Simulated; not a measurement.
**Tc of Cr (Im-3m) from its phonons**

What Tc do the phonons of Cr (Im-3m) give, and how does it depend on μ*? The cell shown first is a relaxed one, from steps not shown here.

Main program and level: unnamed code; DFT PBE, scalar-relativistic, plane waves, PseudoDojo norm-conserving pseudopotentials, in the first sound run; inputs show where later runs differ.

**1. The cell after earlier relaxation steps**

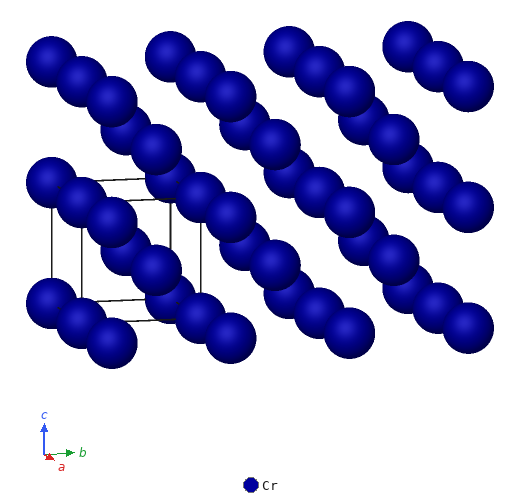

Start, viewed slightly off an axis; chromium blue. 2×3×2 cells are drawn. This picture shows the conventional cell, with its axes. Some periodic images of atoms are drawn too.

**2. Resistivity: PseudoDojo files**

The run that gives the couplings also evaluates McMillan's and Allen and Dynes's formulas and, where asked, the Eliashberg equations, over a range of μ*.

input.yaml reads:

```yaml
crystal:
  lattice:
    - [-1.4245673762, 1.4245673762, 1.4245673762]
    - [1.4245673762, -1.4245673762, 1.4245673762]
    - [1.4245673762, 1.4245673762, -1.4245673762]
  atoms:
    - { symbol: Cr, position: [0.0, 0.0, 0.0] }
kpoints:
  mp_grid: { grid: [16, 16, 16] }
hamiltonian:
  xc: pbe
  pseudopotentials: { kind: nc, accuracy: standard }
scf:
  occupations: { method: methfessel_paxton, width: 0.2 }
output:
  eigenvalues: true
phonons:
  method: dfpt
  qmesh: [4, 4, 4]
  temperatures: { t_max: 1000, t_step: 50 }
  qpath:
    path:
      - [[0.0, 0.0, 0.0], [0.5, -0.5, 0.5], [0.0, 0.0, 0.5], [0.0, 0.0, 0.0], [0.25, 0.25, 0.25], [0.5, -0.5, 0.5]]
      - [[0.25, 0.25, 0.25], [0.0, 0.0, 0.5]]
    npoints: 6
  electrical_resistivity:
    mesh: [20, 20, 20]
    temperatures: [20.0, 50.0, 80.0, 100.0, 150.0, 200.0, 273.0, 300.0, 400.0, 500.0, 600.0, 800.0]
  superconductivity: { mesh: [20, 20, 20], eliashberg_equations: false }
```

Started as:

```sh
> dft run input.yaml --threads 16 --pin off --max-ram 92160MiB --backend cuda --events-out ev --progress --plain --runs-dir out --max-vram 78GiB
```

Numbers of over 12 decimals in the logs are rounded to 6 here.

Log:

```text
Engine: dft, aarch64-unknown-linux-gnu
Pseudopotentials: kind: nc
Pseudopotential: Cr, nc, valence charge 14, recommended cutoff 1278.935154 eV (normal), Cr.nc.paw (PseudoDojo's, or run here from an input of PseudoDojo's; its table is named by hamiltonian.pseudopotentials.accuracy)
Functional definition: PBE
  parameter kappa = 0.804
  parameter beta = 0.066725
  exchange = pbe_x(kappa = kappa, mu = beta*pi^2/3)
  correlation = pbe_c(beta = beta)
[...]
Crystal: 1 atoms, lattice volume = 11.564 Å³
Basis set: ecut = 1278.935154 eV, 1205 PW (Γ), exchange–correlation on 60×60×60 points (8 copies of the dense FFT grid, shifted against one another)
Bands: 11, of which v1, the nominal top of the filled ones, is band 7 counted from 1 (6 counted from 0)
Symmetry: 48 space group operations
k-points: 145 of 4096
Non-local potential: Cr, projectors of the file, l = 0: 2, l = 1: 2, l = 2: 2
Initial density: superposition of atomic densities (chi_scale 0.1, normalization cell)
Initial wavefunctions: pseudopotential atomic-orbital guess
[...]
Functional: x = pbe(κ = 0.804, μ = 0.219515), c = pbe(β = 0.066725)
SCF iter   1: F=—  HF=-2423.436451 eV  |F-HF|=—  |Δ(HF+E_count)|=         —  Δρ=2.49e-1  dr2=5.26e0  ethr=3.10e-3  ⟨swp⟩=4.5  Hψ=9054  notcnv=0
preconditioner: auto → none  [metal: Δε(μ)=0.052 eV  Ē_g=8.129 eV  σ=0.200 eV  W_gap=0.22  n_scr=0 (ndim 8)  ℏωp=26.7 eV  f_vac=0.000  D(μ)=0.31/eV (n_scr^D=0)]
SCF iter   2: F=—  HF=-2422.075273 eV  |F-HF|=—  |Δ(HF+E_count)|=    1.36e0  S|Δr|=    0.00e0  Δρ=1.16e-1  dr2=6.99e-1  ethr=3.10e-3  ⟨swp⟩=3.0  Hψ=4894  notcnv=0
[...]
SCF iter   8: F=-2421.868467 eV  HF=-2421.868467 eV  |F-HF|=4.55e-13  |Δ(HF+E_count)|=  9.73e-11  S|Δr|=    0.00e0  Δρ=4.38e-7  dr2=3.86e-12  ethr=1.00e-12  ⟨swp⟩=8.9  Hψ=13152  notcnv=0
SCF 1 converged in 8 iterations: F = -2421.868467 eV  dr2 = 3.86e-12
[...]
NSCF: frozen V_eff on 145 k-points, pencils in batches of 32, up to order 44
[...]
NSCF: frozen V_eff on 145 k-points
[...]
DFPT response loops at q = (0, 0, 0) (fractional): preconditioner auto → Kerker (q_TF=auto, 2.817 Å⁻¹) (partly filled bands, converged f_vac=0.000); β = 1.00, the filter's whole step (`scf.mixing.beta` (0.50) is not read by the response loops under this deck's `scf.mixing.preconditioner`; to damp them name `kerker` or `kerker_dos`, under which they read `scf.mixing.beta`, and type it under 1.00, their step now; both keys bind the ground state too); Anderson in place of MSR1; while a model of the screening serves, it and β = 1 on shorter waves in the place of filter and β
[...]
NSCF: frozen V_eff on 145 k-points
[...]
DFPT response loops at q = (0, 0, 0.25) (fractional): mixed as the last ones told, above
[...]
DFPT response loops at q = (0, 0, -0.5) (fractional): mixed as the last ones told, above
[...]
DFPT response loops at q = (0, 0.25, 0.25) (fractional): mixed as the last ones told, above
[...]
DFPT response loops at q = (0.25, 0.25, 0.25) (fractional): mixed as the last ones told, above
[...]
DFPT response loops at q = (0.25, 0.25, -0.25) (fractional): mixed as the last ones told, above
[...]
DFPT response loops at q = (0.25, -0.5, -0.5) (fractional): mixed as the last ones told, above
[...]
DFPT response loops at q = (-0.5, -0.5, -0.5) (fractional): mixed as the last ones told, above
[...]
SCF iter   1: F=—  HF=-2423.436451 eV  |F-HF|=—  |Δ(HF+E_count)|=         —  Δρ=2.49e-1  dr2=5.26e0  ethr=3.10e-3  ⟨swp⟩=4.5  Hψ=9054  notcnv=0
SCF iter   2: F=—  HF=-2422.075273 eV  |F-HF|=—  |Δ(HF+E_count)|=    1.36e0  S|Δr|=    0.00e0  Δρ=1.16e-1  dr2=6.99e-1  ethr=3.10e-3  ⟨swp⟩=3.0  Hψ=4894  notcnv=0
SCF iter   3: F=—  HF=-2421.875413 eV  |F-HF|=—  |Δ(HF+E_count)|=   2.00e-1  S|Δr|=    0.00e0  Δρ=3.72e-2  dr2=3.83e-2  ethr=3.10e-3  ⟨swp⟩=3.0  Hψ=4288  notcnv=0
SCF iter   4: F=—  HF=-2421.869254 eV  |F-HF|=—  |Δ(HF+E_count)|=   6.16e-3  S|Δr|=    0.00e0  Δρ=6.94e-3  dr2=2.62e-3  ethr=2.73e-4  ⟨swp⟩=1.2  Hψ=2589  notcnv=0
SCF iter   5: F=—  HF=-2421.868473 eV  |F-HF|=—  |Δ(HF+E_count)|=   7.81e-4  S|Δr|=    0.00e0  Δρ=7.67e-4  dr2=1.62e-5  ethr=1.87e-5  ⟨swp⟩=2.5  Hψ=2464  notcnv=0
[...]
SCF 2 converged in 8 iterations: F = -2421.868467 eV  dr2 = 3.91e-12
[...]
SCF converged after 8 iterations
[...]
Hall coefficient in a weak field at 50 K (a third of the trace): 7.294e-11 m³/C (as a tensor it moves by 44.6 % between the two finest meshes); by each state's relaxation time: (none: it, or that of a finer mesh, parts from a neighbouring mesh's by over half of the finer one's); by a constant relaxation time: 1.077e-10 m³/C
  mean free path at 80 K (of a tensor a third of its trace): 184 nm by what each carries, 145 by the Fermi surface alone
  Hall coefficient in a weak field at 80 K (a third of the trace): 1.449e-10 m³/C (as a tensor it moves by 13.4 % between the two finest meshes); by each state's relaxation time: 1.556e-10 m³/C; by a constant relaxation time: 1.081e-10 m³/C
  mean free path at 100 K (of a tensor a third of its trace): 86.0 nm by what each carries, 68.3 by the Fermi surface alone
  Hall coefficient in a weak field at 100 K (a third of the trace): 1.624e-10 m³/C (as a tensor it moves by 7.8 % between the two finest meshes); by each state's relaxation time: 1.755e-10 m³/C; by a constant relaxation time: 1.085e-10 m³/C
  mean free path at 150 K (of a tensor a third of its trace): 29.6 nm by what each carries, 24.5 by the Fermi surface alone
  Hall coefficient in a weak field at 150 K (a third of the trace): 1.729e-10 m³/C (as a tensor it moves by 2.3 % between the two finest meshes); by each state's relaxation time: 1.826e-10 m³/C; by a constant relaxation time: 1.092e-10 m³/C
  mean free path at 200 K (of a tensor a third of its trace): 17.0 nm by what each carries, 14.4 by the Fermi surface alone
  Hall coefficient in a weak field at 200 K (a third of the trace): 1.731e-10 m³/C (as a tensor it moves by 0.4 % between the two finest meshes); by each state's relaxation time: 1.794e-10 m³/C; by a constant relaxation time: 1.095e-10 m³/C
  mean free path at 273 K (of a tensor a third of its trace): 10.6 nm by what each carries, 9.15 by the Fermi surface alone
  Hall coefficient in a weak field at 273 K (a third of the trace): 1.723e-10 m³/C (as a tensor it moves by 0.5 % between the two finest meshes); by each state's relaxation time: 1.763e-10 m³/C; by a constant relaxation time: 1.097e-10 m³/C
  mean free path at 300 K (of a tensor a third of its trace): 9.36 nm by what each carries, 8.09 by the Fermi surface alone
  Hall coefficient in a weak field at 300 K (a third of the trace): 1.721e-10 m³/C (as a tensor it moves by 0.6 % between the two finest meshes); by each state's relaxation time: 1.758e-10 m³/C; by a constant relaxation time: 1.097e-10 m³/C
  mean free path at 400 K (of a tensor a third of its trace): 6.62 nm by what each carries, 5.73 by the Fermi surface alone
  Hall coefficient in a weak field at 400 K (a third of the trace): 1.724e-10 m³/C (as a tensor it moves by 0.6 % between the two finest meshes); by each state's relaxation time: 1.751e-10 m³/C; by a constant relaxation time: 1.097e-10 m³/C
  mean free path at 500 K (of a tensor a third of its trace): 5.18 nm by what each carries, 4.47 by the Fermi surface alone
  Hall coefficient in a weak field at 500 K (a third of the trace): 1.734e-10 m³/C (as a tensor it moves by 0.3 % between the two finest meshes); by each state's relaxation time: 1.756e-10 m³/C; by a constant relaxation time: 1.097e-10 m³/C
  mean free path at 600 K (of a tensor a third of its trace): 4.28 nm by what each carries, 3.68 by the Fermi surface alone
  Hall coefficient in a weak field at 600 K (a third of the trace): 1.749e-10 m³/C (as a tensor it moves by 0.1 % between the two finest meshes); by each state's relaxation time: 1.767e-10 m³/C; by a constant relaxation time: 1.096e-10 m³/C
  mean free path at 800 K (of a tensor a third of its trace): 3.21 nm by what each carries, 2.73 by the Fermi surface alone
  Hall coefficient in a weak field at 800 K (a third of the trace): 1.788e-10 m³/C (as a tensor it moves by 0.8 % between the two finest meshes); by each state's relaxation time: 1.796e-10 m³/C; by a constant relaxation time: 1.095e-10 m³/C
  the resistivity times a path that all electrons share, by the Fermi surface of the deck's mesh alone (a third of the trace): 6.121e-16 Ω·m²
  not converged in the mesh (λ; λ_tr; the resistivity at 20 K by 11.06 %; the resistivity at 50 K by 2.32 %; the resistivity at 80 K by 4.15 %; the resistivity at 100 K by 5.14 %; the resistivity at 150 K by 6.52 %; the resistivity at 200 K by 7.08 %; the resistivity at 273 K by 7.42 %; the resistivity at 300 K by 7.49 %; the resistivity at 400 K by 7.66 %; the resistivity at 500 K by 7.71 %; the resistivity at 600 K [...]
  vibrations of 64 cells: unjudged by the run; compare a larger repeat
  the changes of the potential over all sites missed a rigid shift's by 0.00 % (the site terms' by 0.00 %)
  at the force constants' own smearing the fine mesh and the k-points of their solves give squared frequencies that differ by 12.8 % of the larger at the most, at (-0.5, -0.5, -0.5)
--- Superconductivity: potentials and phonons of a 4×4×4 supercell ---
  pairing by harmonic phonons, in the closed forms alone; spin fluctuations are left out, and so is spin–orbit coupling
           mesh         λ    ħω_log (meV)  μ* declared at (meV)
       20×20×20    0.3685          29.515               31.077
       10×10×10    0.3780          29.593               31.073
          5×5×5    0.3625          31.349               32.441
  λ by the species' shares of the modes' patterns: Cr 0.3685
  transition temperature on the deck's mesh (K), isotropic and anisotropic, restricted to the Fermi surface (FSR) and over the full bandwidth (FBW), and the last with the density of states resolved in a narrower window:
        μ*   McMillan   Allen–Dynes      iso. FSR      iso. FBW    aniso. FSR    aniso. FBW  narrow window
      0.08      1.474         1.494             -             -             -             -              -
      0.10      0.870         0.881             -             -             -             -              -
      0.12      0.457         0.462             -             -             -             -              -
      0.13      0.313         0.317             -             -             -             -              -
      0.14      0.204         0.207             -             -             -             -              -
      0.16      0.073         0.073             -             -             -             -              -
      0.20      0.003         0.003             -             -             -             -              -
  not judged without the Eliashberg equations: between neighbouring meshes, the two finest first, λ moves by 2.57 % and 4.10 %
  vibrations of 64 cells: unjudged by the run; compare a larger repeat
  the changes of the potential over all sites missed a rigid shift's by 0.00 % (the site terms' by 0.00 %)
  at the force constants' own smearing the fine mesh and the k-points of their solves give squared frequencies that differ by 12.8 % of the larger at the most, at (-0.5, -0.5, -0.5)
```

Wall time 30 s (1 × NVIDIA GB200 with 16 threads of Arm Neoverse V2, shared host); peak memory 2.8 GiB.

This step gave:

| Item | Value |
| --- | --- |
| volume per atom | 11.56 Å³/atom |
| metallic on mesh | yes |
| gap on the k-mesh | 0 eV |
| zero point energy | 0.04785 eV/cell |
| share of imaginary modes | 0 |
| highest frequency on the path or at a solved wavevector | 352.5 cm⁻¹ |
| Debye temperature (second moment) | 490 K |
| resistivity at 300 K | 7.563 μΩ cm |
| coupling constant λ | 0.3685 |
| density of states at the Fermi level | 0.332 states/eV a spin and cell |
| log mean phonon energy ħω_log | 29.52 meV |
| transport coupling constant λ_tr | 0.3573, 0.3573, 0.3573 (xx, yy, zz) |
| Drude plasma energy | 6.904, 6.904, 6.904 eV (xx, yy, zz) |
| resistivity times mean free path | 6.121, 6.121, 6.121 × 10⁻¹⁶ Ω m² (xx, yy, zz) |
| second-moment phonon energy ħω₂ | 31.08 meV |
| coupling λ by branch | 0.174, 0.103, 0.0918 (branches by rank of frequency) |

Transition temperatures:

| μ* | McMillan Tc (K) | Allen–Dynes Tc (K) |
| --- | --- | --- |
| 0.08 | 1.47 | 1.49 |
| 0.1 | 0.87 | 0.881 |
| 0.12 | 0.457 | 0.462 |
| 0.13 | 0.313 | 0.317 |
| 0.14 | 0.204 | 0.207 |
| 0.16 | 0.0727 | 0.0734 |
| 0.2 | 0.00265 | 0.00268 |

**3. Coupling and resistivity: finite displacements**

Finite displacements in a supercell are the other road to force constants and couplings; here with the base functional.

This step: DFT PBE, scalar-relativistic, plane waves, PAW; PAW set soft_1.

input.yaml: that of step 2 with these lines changed.

```diff
@@ -2,5 +2,5 @@
   lattice:
-    - [-1.4245673762, 1.4245673762, 1.4245673762]
-    - [1.4245673762, -1.4245673762, 1.4245673762]
-    - [1.4245673762, 1.4245673762, -1.4245673762]
+    - [-1.4241054973, 1.4241054973, 1.4241054973]
+    - [1.4241054973, -1.4241054973, 1.4241054973]
+    - [1.4241054973, 1.4241054973, -1.4241054973]
   atoms:
@@ -11,3 +11,3 @@
   xc: pbe
-  pseudopotentials: { kind: nc, accuracy: standard }
+  pseudopotentials: { kind: paw, paw: { folder: soft_1 } }
 scf:
@@ -17,4 +17,4 @@
 phonons:
-  method: dfpt
-  qmesh: [4, 4, 4]
+  method: fd
+  supercell: [4, 4, 4]
   temperatures: { t_max: 1000, t_step: 50 }
```

Log:

```text
[...]
Crystal: 64 atoms, lattice volume = 739.378 Å³
Basis set: ecut = 420 eV, 14579 PW (Γ), exchange–correlation on 144×144×144 points (8 copies of the dense FFT grid, shifted against one another)
Bands: 704, of which v1, the nominal top of the filled ones, is band 448 counted from 1 (447 counted from 0)
Symmetry: 3072 space group operations
k-points: 8 of 64
[...]
SCF iter   1: F=—  HF=-216175.423513 eV  |F-HF|=—  |Δ(HF+E_count)|=         —  Δρ=2.60e-8  dr2=3.19e-12  ethr=1.00e-12  ⟨swp⟩=3.0  Hψ=13109  notcnv=0  defer=24
[...]
SCF iter   2: F=-216175.423513 eV  HF=-216175.423513 eV  |F-HF|=1.75e-10  |Δ(HF+E_count)|=  1.16e-10  S|Δr|=    0.00e0  Δρ=1.06e-8  dr2=5.25e-13  ethr=1.00e-12  ⟨swp⟩=4.5  Hψ=10921  notcnv=0
SCF 1 converged in 2 iterations: F = -216175.423513 eV  dr2 = 5.25e-13
[...]
Symmetry: 8 space group operations
k-points: 13 of 64 (time reversal used)
[...]
iter 1 solved again at ethr=1.86e-8 eV; its pass at ethr=3.10e-3 eV (dr2=1.67e-4 eV) is discarded
[...]
SCF iter   8: F=-216175.423472 eV  HF=-216175.423472 eV  |F-HF|=0.00e0  |Δ(HF+E_count)|=  2.33e-10  S|Δr|=    0.00e0  Δρ=1.86e-8  dr2=5.99e-12  ethr=1.00e-12  ⟨swp⟩=4.0  Hψ=23305  notcnv=0
SCF 2 converged in 8 iterations: F = -216175.423472 eV  dr2 = 5.99e-12
[...]
Crystal: 1 atoms, lattice volume = 11.553 Å³
Basis set: ecut = 420 eV, 225 PW (Γ), exchange–correlation on 36×36×36 points (8 copies of the dense FFT grid, shifted against one another)
Bands: 11, of which v1, the nominal top of the filled ones, is band 7 counted from 1 (6 counted from 0)
[...]
SCF iter   1: F=—  HF=-3379.433513 eV  |F-HF|=—  |Δ(HF+E_count)|=         —  Δρ=2.51e-1  dr2=5.89e0  ethr=3.10e-3  ⟨swp⟩=4.0  Hψ=7223  notcnv=0
[...]
SCF iter   7: F=—  HF=-3377.740992 eV  |F-HF|=—  |Δ(HF+E_count)|=   1.42e-4  S|Δr|=    0.00e0  Δρ=7.04e-6  dr2=2.06e-9  ethr=2.10e-9  ⟨swp⟩=2.1  Hψ=1911  notcnv=0
[...]
SCF 3 converged in 8 iterations: F = -3377.740992 eV  dr2 = 7.83e-12
[...]
SCF converged after 2 iterations
[...]
vibrations of 64 cells: unjudged by the run; compare a larger repeat
[...]
--- Superconductivity: potentials and phonons of a 4×4×4 supercell ---
[...]
mesh         λ    ħω_log (meV)  μ* declared at (meV)
       20×20×20    0.3778          29.159               30.724
       10×10×10    0.3919          29.243               30.722
          5×5×5    0.3733          31.025               32.114
  λ by the species' shares of the modes' patterns: Cr 0.3778
[...]
0.08      1.661         1.685             -             -             -             -              -
      0.10      1.010         1.023             -             -             -             -              -
      0.12      0.551         0.558             -             -             -             -              -
      0.13      0.387         0.391             -             -             -             -              -
      0.14      0.260         0.263             -             -             -             -              -
      0.16      0.100         0.101             -             -             -             -              -
      0.20      0.005         0.005             -             -             -             -              -
[...]
vibrations of 64 cells: unjudged by the run; compare a larger repeat
[...]
```

Run time: 30 s. Hardware: 1 × NVIDIA GB200 with 16 threads; peak memory 3.7 GiB.

Numbers from this step:

* volume per atom: 11.55 Å³/atom
* zero point energy: 0.04738 eV/cell
* highest frequency on the path or at a solved wavevector: 349.4 cm⁻¹
* Debye temperature (second moment): 485 K
* resistivity at 300 K: 7.645 μΩ cm
* coupling constant λ: 0.3778
* density of states at the Fermi level: 0.3365 states/eV a spin and cell
* log mean phonon energy ħω_log: 29.16 meV
* transport coupling constant λ_tr: 0.3641, 0.3641, 0.3641 (xx, yy, zz)
* Drude plasma energy: 6.935, 6.935, 6.935 eV (xx, yy, zz)
* resistivity times mean free path: 6.056, 6.056, 6.056 × 10⁻¹⁶ Ω m² (xx, yy, zz)
* second-moment phonon energy ħω₂: 30.72 meV
* coupling λ by branch: 0.179, 0.105, 0.0935 (branches by rank of frequency)

Transition temperatures:

| μ* | McMillan Tc (K) | Allen–Dynes Tc (K) |
| --- | --- | --- |
| 0.08 | 1.66 | 1.69 |
| 0.1 | 1.01 | 1.02 |
| 0.12 | 0.551 | 0.558 |
| 0.13 | 0.387 | 0.391 |
| 0.14 | 0.26 | 0.263 |
| 0.16 | 0.1 | 0.101 |
| 0.2 | 0.005 | 0.00505 |

(Continued in part 2 of 2.)

[Logs are printed without paths, hosts, clocks, repeated set-up lines and the standing remarks that a program may print on its own settings, such as how far it seeks lower states.]

[Hosts, paths, dates, database ids (printed as entryN), source tags and the programs' standing remarks are cut or masked in the printed files.]
